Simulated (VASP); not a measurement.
# Band-structure run of AlRu (part 1 of 2)

- system: AlRu (2 atoms in the cell)
- method: Kohn-Sham DFT of a periodic cell, r2SCAN with D3(BJ), DFT+U, spin-orbit coupling, VASP PAW PBE potentials, recommended, no spin polarisation (VASP 6.6.1)

The structure derives from an entry of the Crystallography Open Database. The geometry was changed: volume scaled by 0.92.

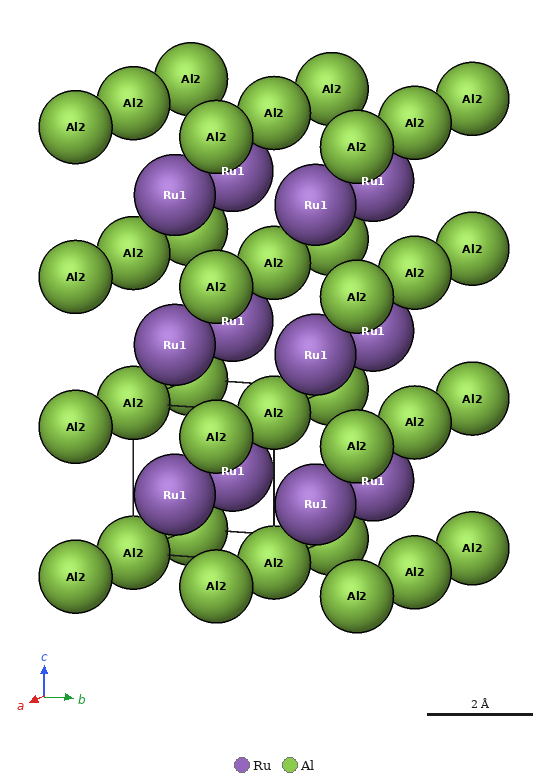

Figure 1. The structure as given in the input (spheres-only view of the cell of the calculation, repeated 2 × 2 × 3, seen slightly off an axis; atoms are numbered from 1 in the order of the input).

**INCAR**
```
PREC     = Accurate       # precision mode
ENCUT    = 400            # plane-wave cutoff, eV
EDIFF    = 1E-6           # SCF threshold, eV
ISMEAR   = -5             # smearing method
SIGMA    = 0.02           # smearing width, eV
LREAL    = F              # projectors in reciprocal space
LASPH    = T              # aspherical terms in the spheres
NELM     = 60             # most SCF steps
ALGO     = Normal         # electronic algorithm
ISIF     = 2              # what is computed and relaxed
LWAVE    = F              # write WAVECAR
LCHARG   = F              # write CHGCAR
MAGMOM   = 0 0 0 0 0 0    # initial moments
LORBIT   = 11             # projections on sites
LSORBIT  = T              # spin-orbit coupling
GGA_COMPAT= F            
LMAXMIX  = 4              # l up to which the mixer works
LDAU     = T              # DFT+U
LDAUTYPE = 2            
LDAUL    = 2 -1           # shell
LDAUU    = 6.2 0          # U, eV
LDAUJ    = 0 0          
LDAUPRINT= 1            
METAGGA  = R2SCAN         # meta-GGA
LMIXTAU  = T            
IVDW     = 12             # dispersion correction
VDW_S6   = 1.0          
VDW_S8   = 0.78981345   
VDW_A1   = 0.49484001   
VDW_A2   = 5.73083694   
ISYM     = 1
```

**KPOINTS**
```
Automatic mesh
0
Gamma
  7 7 7
```

**KPOINTS_OPT**
```
path GXMGRX,MR
20
line-mode
reciprocal
 0.0000000000  0.0000000000  0.0000000000  G
 0.0000000000  0.5000000000  0.0000000000  X

 0.0000000000  0.5000000000  0.0000000000  X
 0.5000000000  0.5000000000  0.0000000000  M

 0.5000000000  0.5000000000  0.0000000000  M
 0.0000000000  0.0000000000  0.0000000000  G

 0.0000000000  0.0000000000  0.0000000000  G
 0.5000000000  0.5000000000  0.5000000000  R

 0.5000000000  0.5000000000  0.5000000000  R
 0.0000000000  0.5000000000  0.0000000000  X

 0.5000000000  0.5000000000  0.0000000000  M
 0.5000000000  0.5000000000  0.5000000000  R
```

**POSCAR**
```
AlRu
1.0
    2.9095967325      0.0000000000      0.0000000000
    0.0000000000      2.9095967325      0.0000000000
    0.0000000000      0.0000000000      2.9095967325
Ru Al
1 1
Cartesian
    1.4547983662      1.4547983662      1.4547983662
    0.0000000000      0.0000000000      0.0000000000
```

Launch command:
```bash
cat potpaw_PBE.64/Ru_pv/POTCAR potpaw_PBE.64/Al/POTCAR > POTCAR
mpirun -np 1 vasp_ncl > vasp.out
```

**OSZICAR**
```
N       E                     dE             d eps       ncg     rms          rms(c)
DAV:   1     0.116684257990E+03    0.11668E+03   -0.87775E+03  1048   0.119E+03
DAV:   2    -0.285118046145E+02   -0.14520E+03   -0.14017E+03  1080   0.380E+02
DAV:   3    -0.314863781925E+02   -0.29746E+01   -0.29407E+01  1168   0.587E+01
DAV:   4    -0.315174647188E+02   -0.31087E-01   -0.31180E-01  1224   0.568E+00
DAV:   5    -0.315178365668E+02   -0.37185E-03   -0.37197E-03  1184   0.533E-01    0.180E+01
DAV:   6    -0.265782495240E+02    0.49396E+01   -0.56678E+00  1008   0.322E+01    0.394E+00
DAV:   7    -0.266830024629E+02   -0.10475E+00   -0.65159E-01  1048   0.106E+01    0.314E+00
DAV:   8    -0.268121382739E+02   -0.12914E+00   -0.80315E-02  1048   0.305E+00    0.142E+00
DAV:   9    -0.268717617060E+02   -0.59623E-01   -0.49846E-02  1112   0.230E+00    0.538E-01
DAV:  10    -0.268861701203E+02   -0.14408E-01   -0.14861E-02  1152   0.119E+00    0.329E-01
[... 47 further cycles ...]
DAV:   7    -0.182566708069E+04   -0.86999E-05     1008
DAV:   8    -0.182566708083E+04   -0.13949E-06      808
       N       E                     dE             ncg
DAV:   1     0.101101433846E+04   -0.13554E+05     1072
DAV:   2    -0.167519240688E+04   -0.26862E+04     1040
DAV:   3    -0.173372327517E+04   -0.58531E+02     1192
DAV:   4    -0.173454029735E+04   -0.81702E+00     1176
DAV:   5    -0.173456209315E+04   -0.21796E-01     1200
DAV:   6    -0.173456347137E+04   -0.13782E-02     1304
DAV:   7    -0.173456348867E+04   -0.17292E-04      992
DAV:   8    -0.173456348923E+04   -0.56468E-06      656
```

**Parts of OUTCAR**
```
PREC = Accurate
   ENCUT = 400
   EDIFF = 1E-6
   ISMEAR = -5
   LREAL = F
   LASPH = T
   NELM = 60
   ISIF = 2
   LORBIT = 11
   LSORBIT = T
   METAGGA = R2SCAN
   IVDW = 12
   VDW_S6 = 1.0
   VDW_S8 = 0.78981345
   VDW_A1 = 0.49484001
   VDW_A2 = 5.73083694
   ISYM = 1
     VDW_S6 = 1
     VDW_S8 = 0.79
     VDW_A1 = 0.495
     VDW_A2 = 5.731
 IVDW          = 12
 VDW_S6        =  1.00000000  s6, scaling of the dipole-dipole dispersion
 VDW_S8        =  0.78981345  s8, scaling of the dipole-quadrupole dispersion
 VDW_A1        =  0.49484001  a1, scaling of the critical radii
 VDW_A2        =  5.73083694  a2, offset of the critical radii
 VDW_RADIUS    = 50.20216178  two-body interaction cutoff (in Angstroms)
 VDW_CNRADIUS  = 21.16708996  CN, coordination number cutoff (in Angstroms)

 ion  position               nearest neighbor table
   1  0.500  0.500  0.500-   2 2.52   2 2.52   2 2.52   2 2.52   2 2.52   2 2.52   2 2.52   2 2.52

   2  0.000  0.000  0.000-   1 2.52   1 2.52   1 2.52   1 2.52   1 2.52   1 2.52   1 2.52   1 2.52

  LATTYP: Found a simple cubic cell.
 ALAT       =     2.9095967325

  Lattice vectors:

 A1 = (   2.9095967325,   0.0000000000,   0.0000000000)
 A2 = (   0.0000000000,   2.9095967325,   0.0000000000)
 A3 = (   0.0000000000,   0.0000000000,   2.9095967325)

Analysis of symmetry for initial positions (statically):
=====================================================================
 Subroutine PRICEL returns:
 Original cell was already a primitive cell.

 Routine SETGRP: Setting up the symmetry group for a
 simple cubic supercell.

 Subroutine GETGRP returns: Found 48 space group operations
 (whereof 48 operations were pure point group operations)
 out of a pool of 48 trial point group operations.

The static configuration has the point symmetry O_h .

Analysis of symmetry for dynamics (positions and initial velocities):
=====================================================================
 Subroutine PRICEL returns:
 Original cell was already a primitive cell.

 Routine SETGRP: Setting up the symmetry group for a
 simple cubic supercell.

 Subroutine GETGRP returns: Found 48 space group operations
 (whereof 48 operations were pure point group operations)
 out of a pool of 48 trial point group operations.

The dynamic configuration has the point symmetry O_h .

Analysis of structural, dynamic, and magnetic symmetry:
=====================================================================
 Subroutine PRICEL returns:
 Original cell was already a primitive cell.

 Routine SETGRP: Setting up the symmetry group for a
 simple cubic supercell.

 Subroutine GETGRP returns: Found 48 space group operations
 (whereof 48 operations were pure point group operations)
 out of a pool of 48 trial point group operations.

The overall configuration has the point symmetry O_h .

 Subroutine INISYM returns: Found 48 space group operations
 (whereof 48 operations are pure point group operations),
 and found     1 'primitive' translations

----------------------------------------------------------------------------------------

                                     Primitive cell

  volume of cell :      24.6319

  direct lattice vectors                    reciprocal lattice vectors
     2.909596732  0.000000000  0.000000000     0.343690240  0.000000000  0.000000000
     0.000000000  2.909596732  0.000000000     0.000000000  0.343690240  0.000000000
     0.000000000  0.000000000  2.909596732     0.000000000  0.000000000  0.343690240

  length of vectors
     2.909596732  2.909596732  2.909596732     0.343690240  0.343690240  0.343690240

  position of ions in fractional coordinates (direct lattice)
     0.500000000  0.500000000  0.500000000
     0.000000000  0.000000000  0.000000000

  ion indices of the primitive-cell ions
   primitive index   ion index
                 1           1
                 2           2

----------------------------------------------------------------------------------------

 KPOINTS: Automatic mesh

Automatic generation of k-mesh.
 Grid dimensions read from file:
 generate k-points for:    7    7    7

 Generating k-lattice:

  Cartesian coordinates                     Fractional coordinates (reciprocal lattice)
     0.049098606  0.000000000  0.000000000     0.142857143  0.000000000  0.000000000
     0.000000000  0.049098606  0.000000000     0.000000000  0.142857143  0.000000000
     0.000000000  0.000000000  0.049098606     0.000000000  0.000000000  0.142857143

  Length of vectors
     0.049098606  0.049098606  0.049098606

  Shift w.r.t. Gamma in fractional coordinates (k-lattice)
     0.000000000  0.000000000  0.000000000

 TETIRR: Found    163 inequivalent tetrahedra from     2058

 Subroutine IBZKPT returns following result:
 ===========================================

 Found     20 irreducible k-points:

 Following reciprocal coordinates:
            Coordinates               Weight
  0.000000  0.000000  0.000000      1.000000
  0.142857  0.000000  0.000000      6.000000
  0.285714  0.000000  0.000000      6.000000
  0.428571  0.000000  0.000000      6.000000
  0.142857  0.142857  0.000000     12.000000
  0.285714  0.142857  0.000000     24.000000
  0.428571  0.142857  0.000000     24.000000
  0.285714  0.285714  0.000000     12.000000
  0.428571  0.285714  0.000000     24.000000
  0.428571  0.428571  0.000000     12.000000
  0.142857  0.142857  0.142857      8.000000
  0.285714  0.142857  0.142857     24.000000
  0.428571  0.142857  0.142857     24.000000
  0.285714  0.285714  0.142857     24.000000
  0.428571  0.285714  0.142857     48.000000
  0.428571  0.428571  0.142857     24.000000
  0.285714  0.285714  0.285714      8.000000
  0.428571  0.285714  0.285714     24.000000
  0.428571  0.428571  0.285714     24.000000
  0.428571  0.428571  0.428571      8.000000
   k-points           NKPTS =     20   k-points in BZ     NKDIM =     20   number of bands    NBANDS=     24
   number of dos      NEDOS =    301   number of ions     NIONS =      2
   total plane-waves  NPLWV =   8000
   dimension x,y,z NGX =    20 NGY =   20 NGZ =   20
   dimension x,y,z NGXF=    40 NGYF=   40 NGZF=   40
   ions per type =               1   1
   NGX,Y,Z   is equivalent  to a cutoff of  11.43, 11.43, 11.43 a.u.
   NGXF,Y,Z  is equivalent  to a cutoff of  22.85, 22.85, 22.85 a.u.
 SYSTEM =  unknown system
   PREC   = accura    normal or accurate (medium, high low for compatibility)
   ISTART =      0    job   : 0-new  1-cont  2-samecut
   ICHARG =      2    charge: 1-file 2-atom 10-const
   ISPIN  =      1    spin polarized calculation?
   LNONCOLLINEAR =      T non collinear calculations
   LSORBIT =      T    spin-orbit coupling
   LASPH  =      T    aspherical Exc in radial PAW
   ENCUT  =  400.0 eV  29.40 Ry    5.42 a.u.   4.74  4.74  4.74*2*pi/ulx,y,z
   NELM   =     60;   NELMIN=  2; NELMDL= -5     # of ELM steps
   EDIFF  = 0.1E-05   stopping-criterion for ELM
   LREAL  =      F    real-space projection
   EDIFFG = 0.1E-04   stopping-criterion for IOM
   NSW    =      0    number of steps for IOM
   IBRION =     -1    ionic relax: 0-MD 1-quasi-New 2-CG
   NFREE  =      0    steps in history (QN), initial steepest desc. (CG)
   ISIF   =      2    stress and relaxation
   ISYM   =      1    0-nonsym 1-usesym 2-fastsym
   POTIM  = 0.5000    time-step for ionic-motion
   TEBEG  =    0.0;   TEEND  =   0.0 temperature during run
   PSTRESS=    0.0 pullay stress
   NELECT =      17.0000    total number of electrons
   NUPDOWN=      -1.0000    fix difference up-down
   EMIN   =  10.00;   EMAX   =-10.00  energy-range for DOS
   EFERMI =   0.00;   METHOD = LEGACY
   ISMEAR =    -5;   SIGMA  =   0.02  broadening in eV -4-tet -1-fermi 0-gaus
   EFERMI_NEDOS =   21; number of points for ismear=-14 and -15
   IALGO  =     38    algorithm
   IMIX   =      4    mixing-type and parameters
     AMIX     =   0.40;   BMIX     =  1.00
     AMIX_MAG =   1.60;   BMIX_MAG =  1.00
  volume/ion in A,a.u.               =      12.32        83.11
  Fermi-wavevector in a.u.,A,eV,Ry     =   1.446744  2.733950 28.477919  2.093068
  Thomas-Fermi vector in A             =   2.564778
   LORBIT       =     11    0 simple, 1 ext, 2 COOP (PROOUT), +10 PAW based schemes
 LDA+U is selected, type is set to LDAUTYPE =  2
   angular momentum for each species LDAUL =     2   -1
   U (eV)           for each species LDAUU =   6.2  0.0
   J (eV)           for each species LDAUJ =   0.0  0.0
   METAGGA = R2SCAN    functional components
   LHFCALC =     F    Hartree Fock is set to
   AEXX    =    0.0000 exact exchange contribution
   IVDW    =    12    specifies the selected vdW correction
   LEPSILON=     F    determine dielectric tensor
   LRPA    =     F    only Hartree local field effects (RPA)
 Fermi weights with tetrahedron method with Bloechl corrections
  energy-cutoff  :      400.00
  volume of cell :       24.63
 maximum number of plane-waves:       922
 NGX is ok and might be reduce to    20
   NGX =  9   NGY =  9   NGZ =  9

 number of electron      17.0000000 magnetization       0.0000000      0.0000000      0.0000000

 number of electron      17.0000011 magnetization       0.0000000     -0.0000000      0.0000000

atom =   1  type =  1  l = 2

 onsite density matrix

spin component  1

  0.7677 -0.0000 -0.0000 -0.0000  0.0000     -0.0000 -0.0000 -0.0000  0.0000  0.0161
 -0.0000  0.7677 -0.0000 -0.0000  0.0000      0.0000 -0.0000  0.0000  0.0041  0.0000
 -0.0000 -0.0000  0.4805 -0.0000  0.0000      0.0000 -0.0000  0.0000 -0.0000 -0.0000
 -0.0000 -0.0000 -0.0000  0.7677 -0.0000     -0.0000 -0.0041  0.0000 -0.0000  0.0000
  0.0000  0.0000  0.0000 -0.0000  0.4805     -0.0161 -0.0000  0.0000 -0.0000  0.0000

spin component  2

 -0.0000  0.0041  0.0000 -0.0000 -0.0000     -0.0000  0.0000  0.0000 -0.0041 -0.0000
 -0.0041  0.0000 -0.0000  0.0000 -0.0000     -0.0000  0.0000 -0.0139  0.0000 -0.0080
 -0.0000 -0.0000  0.0000 -0.0139  0.0000     -0.0000  0.0139  0.0000 -0.0000 -0.0000
  0.0000 -0.0000  0.0139 -0.0000 -0.0080      0.0041 -0.0000 -0.0000 -0.0000  0.0000
  0.0000 -0.0000 -0.0000  0.0080 -0.0000      0.0000  0.0080  0.0000  0.0000 -0.0000

spin component  3

 -0.0000 -0.0041 -0.0000  0.0000  0.0000      0.0000  0.0000  0.0000 -0.0041 -0.0000
  0.0041  0.0000 -0.0000 -0.0000 -0.0000     -0.0000 -0.0000 -0.0139  0.0000 -0.0080
  0.0000 -0.0000  0.0000  0.0139 -0.0000     -0.0000  0.0139 -0.0000  0.0000 -0.0000
 -0.0000  0.0000 -0.0139 -0.0000  0.0080      0.0041 -0.0000  0.0000  0.0000 -0.0000
 -0.0000 -0.0000  0.0000 -0.0080 -0.0000      0.0000  0.0080  0.0000 -0.0000  0.0000

spin component  4
```
